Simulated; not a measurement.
# Optical response of a layer of NaLiH2Pd (model structure), part 2 of 2

Wanted: the polarisability per area and the absorbance of a NaLiH2Pd (model structure) sheet. The structure is a model built here, which may or may not match a known phase.

DFT, PBE, plane-wave PAW, default files, scalar-relativistic, independent-particle optical response without local fields.

So far: Starting point; Relaxation.

## 3. Ground state and bands

First the ground state: is it a metal or has it a gap?

This step: DFT, PBE, plane-wave PAW, default files, scalar-relativistic, ground state.

The input, input.yaml:

```yaml
crystal:
  lattice:
    - [3.2860923912, 0.0, 0.0]
    - [3.2860923912, 3.2860923912, 0.0]
    - [0.0, 0.0, 30.9893092429]
  atoms:
    - { symbol: Pd, position: [0.0, 0.0, 0.3089104418] }
    - { symbol: Na, position: [0.0, 0.5, 0.3657170803] }
    - { symbol: Li, position: [0.0, 0.5, 0.2658535048] }
    - { symbol: H, position: [0.0, 0.0, 0.2552766737] }
    - { symbol: H, position: [0.0, 0.0, 0.3648107521] }
  periodic: [true, true, false]
kpoints:
  mp_grid: { grid: [11, 11, 1] }
  band_path:
    path: [[0.5, 0.0, 0.0], [0.0, 0.0, 0.0], [0.5, 0.5, 0.0], [0.5, 0.0, 0.0]]
    npoints: 20
scf:
  occupations: { method: fermi_dirac, width: 0.05 }
  n_extra_bands: 9
hamiltonian:
  xc: pbe
  pseudopotentials: { kind: paw }
output:
  forces: true
  stress: true
  populations: true
  write_bands: true
  write_density: true
  write_potential: true
  elf: true
  volumetric_format: npy
```

Command:

```
> dft run input.yaml --threads 4 --pin off --max-ram 8192MiB --backend cpu --events-out ev --progress --plain --runs-dir out
```

Numbers of over 12 decimals in the logs are rounded to 6 here.

Output:

```text
[...]
Crystal: 5 atoms, lattice volume = 334.635 Å³
Basis set: ecut = 420 eV, 6655 PW (Γ), exchange–correlation on 48×64×432 points (8 copies of the dense FFT grid, shifted against one another)
Bands: 25, of which v1, the nominal top of the filled ones, is band 16 counted from 1 (15 counted from 0)
Symmetry: 8 space group operations
[...]
k-points: 21 of 121
[...]
SCF iter   1: F=—  HF=-8697.040695 eV  |F-HF|=—  |Δ(HF+E_count)|=         —  Δρ=2.28e-3  dr2=1.03e-1  ethr=1.77e-3  ⟨swp⟩=9.4  Hψ=3362  notcnv=0  defer=26
[...]
SCF iter  10: F=-8697.030791 eV  HF=-8697.030791 eV  |F-HF|=1.46e-11  |Δ(HF+E_count)|=   2.40e-9  Δρ=3.98e-7  dr2=4.75e-9  ethr=3.13e-10  ⟨swp⟩=22.8  Hψ=4512  notcnv=0
SCF 1 converged in 10 iterations: F = -8697.030791 eV  dr2 = 4.75e-9
[...]
NSCF: frozen V_eff on 61 k-points
WARN: The input density's exchange-correlation potential varies sharply where the density is thin. Do not read a vacuum level from v_tot or v_xc, or from such a field of the output density. On a cell that repeats whose density bears no net charge and no dipole along the vacuum's axis use v_es (v_loc + v_h of the components); under efield.dipole_correction with no amplitude use v_es + v_field, which holds any external [...]
SCF converged after 10 iterations
Free energy (F): -8697.030791 eV
[...]
Internal energy: -8697.024047 eV  (E = F + TS)
E sigma→0 (E₀):  -8697.027419 eV
Entropy (-TS):   -0.006744 eV (-1.349 meV/atom)
Fermi energy:    -2.079492 eV
[...]
--- Forces (eV/Å), atoms counted from 1 ---
  atom   1  Pd    -0.00000000     0.00000000     0.00257427
  atom   2  Na    -0.00000000     0.00000000     0.00158785
  atom   3  Li    -0.00000000     0.00000000    -0.00293223
  atom   4  H      0.00000000     0.00000000     0.00302295
  atom   5  H     -0.00000000     0.00000000    -0.00424085
  max |Σ_I F_I| component: 1.20e-5 eV/Å
--- 2D stress c σ (N/m, compression-positive) ---
       -0.002060       0.000000       0.000000
        0.000000      -0.002060       0.000000
        0.000000       0.000000       0.000000
  P = ½ c Tr σ = -0.0021 N/m
--- Band table (eV; the first three rows and the last of 21) ---
  k-point 0: bands = [... 12 lower, -5.3188, -4.5121, -4.5121, -3.8725, -2.1494, -0.8984, -0.3529, 0.4396, ... 5 higher]
  k-point 1: bands = [... 12 lower, -5.2716, -4.5663, -4.5049, -3.9223, -2.0503, -0.7979, -0.2461, 0.5472, ... 5 higher]
  k-point 2: bands = [... 12 lower, -5.1064, -4.7127, -4.4854, -4.0516, -1.7539, -0.5038, 0.0686, 0.8592, ... 5 higher]
  k-point 20: bands = [... 12 lower, -5.2840, -4.8103, -3.4418, -1.8817, -0.5494, -0.2761, 2.5394, 2.8948, ... 5 higher]
  the weakly bound empty levels are not read free of the cell's end (no_gap_told)
--- Löwdin populations: 5 sites ---
  site symbol       q [e]
     0     Pd     17.5706
     1     Na      8.5242
     2     Li      2.5836
     3      H      1.4419
     4      H      1.5140
  spilling = 0.011427 (of n_electrons = 32.000000)
```

The job ended after 3.5 s (4 threads of AMD EPYC 9R45, shared host; peak memory 0.9 GiB).

The column dr2 measures how far the density is from self-consistency, as an energy; F and HF (Harris–Foulkes) agree once it is small.

This step gave:

| Quantity | Value |
| --- | --- |
| free energy | -8697.0308 eV |
| Fermi energy | -2.079 eV |
| electrons | 32 |
| symmetry operations | 8 |
| gap on the path | 0 eV |

There are states at the Fermi level within the smearing, so the occupations stay smeared and the carriers get a Drude term.

Electronic bands along the path, in eV, zero at the Fermi level; # counts the bands kept:

```
point     #4     #5     #6     #7     #8    #9   #10   #11
    M  -3.22  -2.74  -1.27   0.65   1.40  1.40  4.93  4.93
    Γ  -3.24  -2.43  -2.43  -1.79  -0.07  1.18  1.73  2.52
    X  -3.34  -2.37  -2.34  -0.63  -0.45  2.62  3.16  3.40
    M  -3.22  -2.74  -1.27   0.65   1.40  1.40  4.93  4.93
```

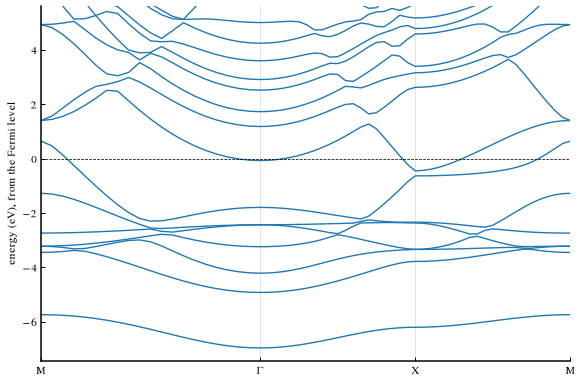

Electronic bands along the path.

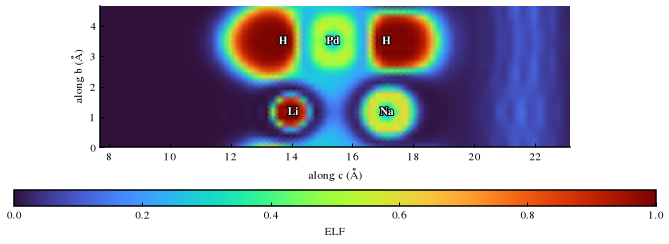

ELF in the cb plane at fractional x = 0.000, with atoms of Pd and Na and Li and H within 0.2 Å of it. It is the smooth field of the valence electrons, not physical close to the nuclei. The map starts off the cell's origin, so that atoms lie inside it. The far vacuum is left out of the map.

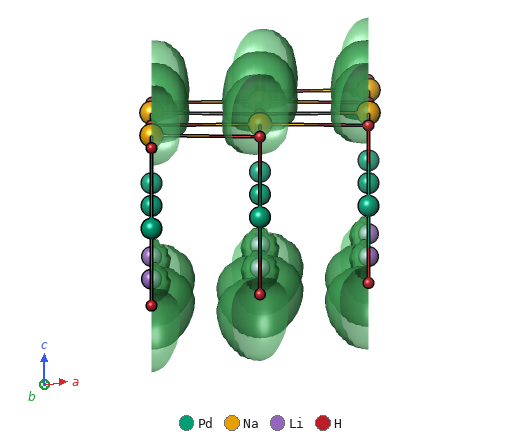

Surface of ELF = 0.85. 2×2×1 cells are drawn.

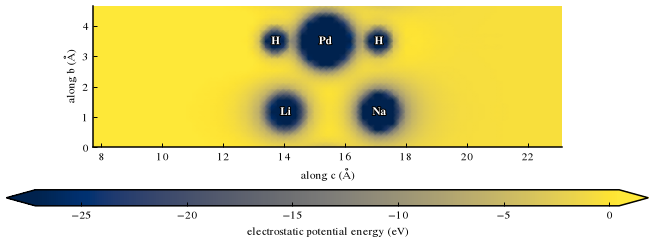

Electrostatic potential energy in the cb plane at fractional x = 0.000, with atoms of Pd and Na and Li and H within 0.2 Å of it. With pseudopotentials it is smooth inside the atoms' cores, unlike the true potential. The map starts off the cell's origin, so that atoms lie inside it. The far vacuum is left out of the map.

## 4. Spectrum

The spectrum is a sum over vertical transitions between filled and empty bands at the fixed density, so many empty bands are needed.

This step: DFT, PBE, plane-wave PAW, default files, scalar-relativistic, independent-particle optical response without local fields.

input.yaml, the sections that differ from step 3:

```yaml
kpoints:
  mp_grid: { grid: [15, 15, 1] }
scf:
  occupations: { method: fermi_dirac, width: 0.05 }
output:
  optics:
    e_range: [0, 12]
    de: 0.05
    sigma: 0.1
    drude_damping: 0.1
    nscf_kmesh: { grid: [22, 22, 1] }
    bands: { spectra_wanted_up_to: 12 }
# crystal, hamiltonian: as in step 3
```

Output:

```text
[...]
Crystal: 5 atoms, lattice volume = 334.635 Å³
Basis set: ecut = 420 eV, 6655 PW (Γ)
Bands: 21, of which v1, the nominal top of the filled ones, is band 16 counted from 1 (15 counted from 0)
Symmetry: 8 space group operations
[...]
k-points: 36 of 225
[...]
SCF iter   1: F=—  HF=-8697.040400 eV  |F-HF|=—  |Δ(HF+E_count)|=         —  Δρ=2.41e-3  dr2=1.20e-1  ethr=1.77e-3  ⟨swp⟩=10.4  Hψ=5092  notcnv=0
[...]
SCF iter  13: F=-8697.026423 eV  HF=-8697.026423 eV  |F-HF|=5.64e-11  |Δ(HF+E_count)|=  5.46e-12  Δρ=1.54e-8  dr2=1.19e-12  ethr=1.00e-12  ⟨swp⟩=8.2  Hψ=2440  notcnv=0
SCF 1 converged in 13 iterations: F = -8697.026423 eV  dr2 = 1.19e-12
[...]
WARN: output.optics: on 5 of the rows wanted, those up to 12.000 eV, the energy-loss function is not bounded in the bands left out, and is left empty along some axis. In full: what the bands over the 77 summed would add to eps1, eps2 and the energy-loss function is held between a lower and an upper bound (7 Lanczos steps). eps1, eps2 and their loss function (loss_summed_bands) are given on every row as the summed ban [...]
SCF converged after 13 iterations
Free energy (F): -8697.026423 eV
[...]
Internal energy: -8697.017753 eV  (E = F + TS)
E sigma→0 (E₀):  -8697.022088 eV
Entropy (-TS):   -0.008670 eV (-1.734 meV/atom)
Fermi energy:    -2.068095 eV
[...]
--- Band table (eV; the first three rows and the last of 36) ---
  k-point 0: bands = [... 12 lower, -5.2000, -4.3961, -4.3961, -3.7534, -2.1072, -0.8779, -0.3590, 0.4461, ... 1 higher]
  k-point 1: bands = [... 12 lower, -5.1751, -4.4257, -4.3921, -3.7807, -2.0536, -0.8227, -0.3025, 0.5043, ... 1 higher]
  k-point 2: bands = [... 12 lower, -5.0941, -4.5097, -4.3809, -3.8564, -1.8930, -0.6585, -0.1348, 0.6774, ... 1 higher]
  k-point 35: bands = [... 12 lower, -5.1760, -4.7163, -3.2829, -1.6023, -0.4985, -0.3148, 2.7309, 2.9425, ... 1 higher]
  the weakly bound empty levels are not read free of the cell's end (no_gap_told)
```

Wall time 34 s (4 threads); peak memory 2.7 GiB.

This step gave:

| Quantity | Value |
| --- | --- |
| strongest absorbance peak | 1.277 eV |
| peak absorbance | 9.901 % |
| bands summed | 77 |
| spectra valid up to | 17.85 eV |
| program's estimate of the k-sum error in Im epsilon | 0.16 % |
| electrons in the f-sum | 11.23 |

The absorbance of the free sheet, E ∥ x or y has structure finer than the step of the table below, so its rows give means over 0.5 eV, whole bins alone (the curve runs from 0.3 to 12 eV). Peaks (eV: height): 1.30: 9.81, 3.45: 2.55, 6.95: 7.05, 9.35: 6.60, 10.15: 7.78, 11.20: 8.15.

Table of absorbance of the free sheet, E ∥ x or y by photon energy; means over each step:

```csv
photon energy (eV),"absorbance of the free sheet, E ∥ x or y (%)"
1.0,7.36
1.5,6.47
2.0,2.07
2.5,1.66
3.0,1.99
3.5,2.11
4.0,1.52
4.5,1.15
5.0,1.27
5.5,1.33
6.0,2.50
6.5,3.81
7.0,6.11
7.5,4.76
8.0,4.63
8.5,4.45
9.0,4.59
9.5,5.86
10.0,6.49
10.5,6.95
11.0,7.40
11.5,5.42
```

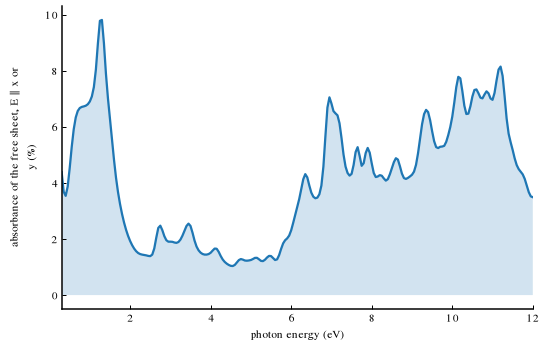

Absorbance of the free sheet, E ∥ x or y against photon energy.

Im polarisability per area, E ∥ x or y against photon energy; read off at these points:

| photon energy (eV) | Im polarisability per area, E ∥ x or y (Å) |
| --- | --- |
| 0.50 | 14.9 |
| 0.60 | 16.5 |
| 1.00 | 11.7 |
| 1.25 | 13.7 |
| 1.50 | 7.05 |
| 2.00 | 1.55 |
| 2.50 | 0.884 |
| 3.00 | 1.02 |
| 3.50 | 1.13 |
| 4.00 | 0.601 |
| 4.50 | 0.367 |
| 5.00 | 0.398 |
| 5.50 | 0.403 |
| 6.00 | 0.619 |
| 6.50 | 0.916 |
| 7.00 | 1.65 |
| 7.50 | 0.946 |
| 8.00 | 0.968 |
| 8.50 | 0.875 |
| 9.00 | 0.782 |
| 9.50 | 1.03 |
| 10.00 | 1.07 |
| 10.50 | 1.14 |
| 11.00 | 1.07 |
| 11.50 | 0.746 |
| 12.00 | 0.473 |

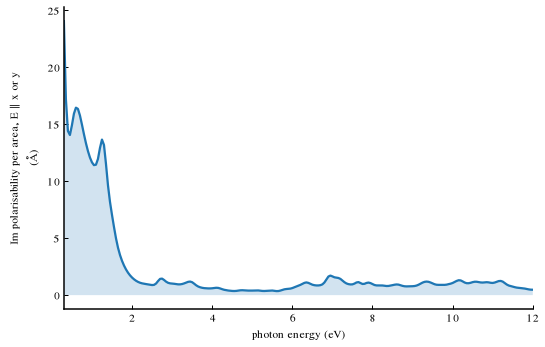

Im polarisability per area, E ∥ x or y against photon energy.

Re polarisability per area, E ∥ x or y against photon energy:

```csv
photon energy (eV),"Re polarisability per area, E ∥ x or y (Å)"
1,-3.93
2,-4.33
3,-1.24
4,-0.551
5,0.0254
6,0.687
7,0.238
8,-0.181
9,0.143
10,0.139
11,-0.388
12,-0.553
```

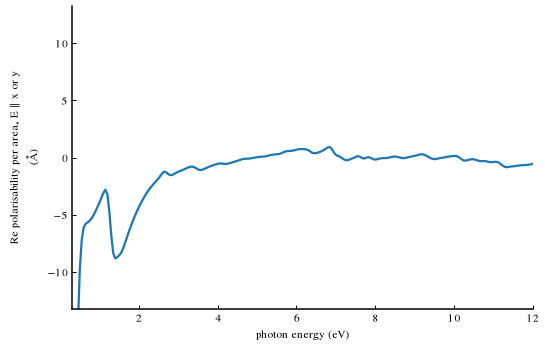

Re polarisability per area, E ∥ x or y, plotted against photon energy. Below 1 eV the curve runs off the scale.

## 5. Outcome

- gap on the path: 0 eV
- strongest absorbance peak: 1.28 eV
- peak absorbance: 9.90 %

**Reading.** At this level (PBE, independent particles) the NaLiH2Pd sheet is metallic or nearly so and absorbs 1.5 % of green light at normal incidence. In the base run the highest peak of the absorbance, the carriers’ rise at the lowest energies apart, is 9.9 % of normally incident light, at 1.28 eV (E ∥ x, up to 12 eV). The carriers' damping of 0.1 eV is typed, not computed; it shapes the response at the lowest energies. In the base run the cell is 31.0 Å high, and the in-plane polarisability is (ε − 1) times that height over 4π; a run in another cell uses its own height. The Fermi-Dirac width of 0.05 eV acts as an electron temperature of 580 K in the carriers' term. Besides steps told in other documents, this task had 1 run with a known fault of program or setting; those not told in a step above aren't shown.

[Logs are printed without paths, hosts, clocks, repeated set-up lines and the standing remarks that a program may print on its own settings, such as how far it seeks lower states.]

[Hosts, paths, dates, database ids (printed as entryN), source tags and the programs' standing remarks are cut or masked in the printed files.]
